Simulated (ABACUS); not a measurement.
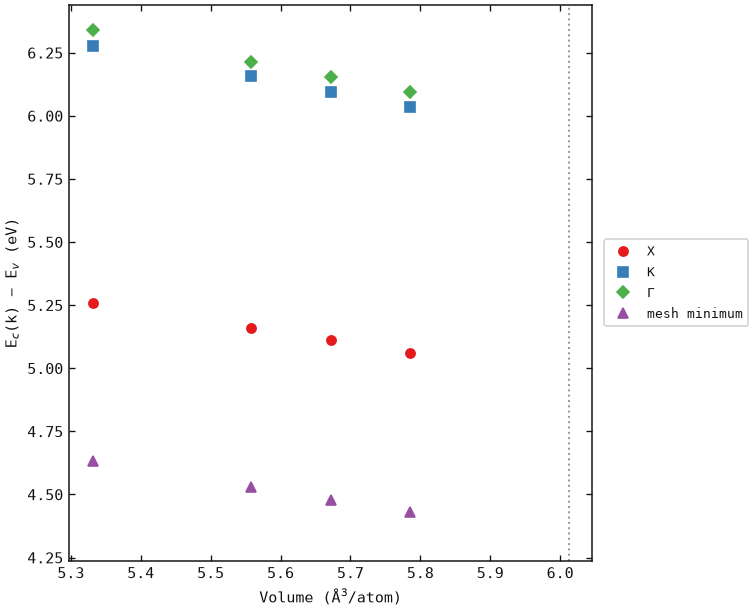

Lowest conduction level at each named k point, counted from the valence-band top at Γ, and the lowest one over the whole k mesh (the mesh minimum, which lies off these points). One run is left out (dotted line).

System: diamond-type C, space group Fd-3m, 2 atoms in the primitive cell. The cell is scaled uniformly. Method: SCAN, SG15 ONCV 1.2 PBE, no spin polarisation, no spin-orbit coupling, 8×8×8 k mesh, 1293 eV cutoff, Fermi-Dirac smearing of 0.05 eV (ABACUS 3.10.1).

```
      volume  X (eV)  K (eV)  Γ (eV)  mesh minimum (eV)
5.33 Å³/atom    5.26    6.28    6.34               4.63
5.56 Å³/atom    5.16    6.16    6.22               4.53
5.67 Å³/atom    5.11    6.10    6.15               4.48
5.79 Å³/atom    5.06    6.04    6.09               4.43
```

Fill in the row for 6.01 Å³/atom.

Answer. Fits through the other points against the logarithm of the volume give 4.97 eV at X, 5.92 eV at K, 5.98 eV at Γ and 4.34 eV at the mesh minimum (straight lines). The run itself gives 4.98, 5.92, 5.98 and 4.34 eV, within 0.01 eV of the estimates.

The potentials were made for another functional. LDA, GGA and most meta-GGA functionals understate gaps. Diamond is metastable; the stable form of carbon is graphite.

Wall time of the runs with 2 atoms in the input: SCAN equation of state (4 runs), 3.4 to 5 s each; SCAN band structure, 7.2 s. They ran on 4 MPI ranks of Intel Xeon Platinum 8488C (Sapphire Rapids). Each time covers all that its run computed. The hosts were shared, so the times are rough.
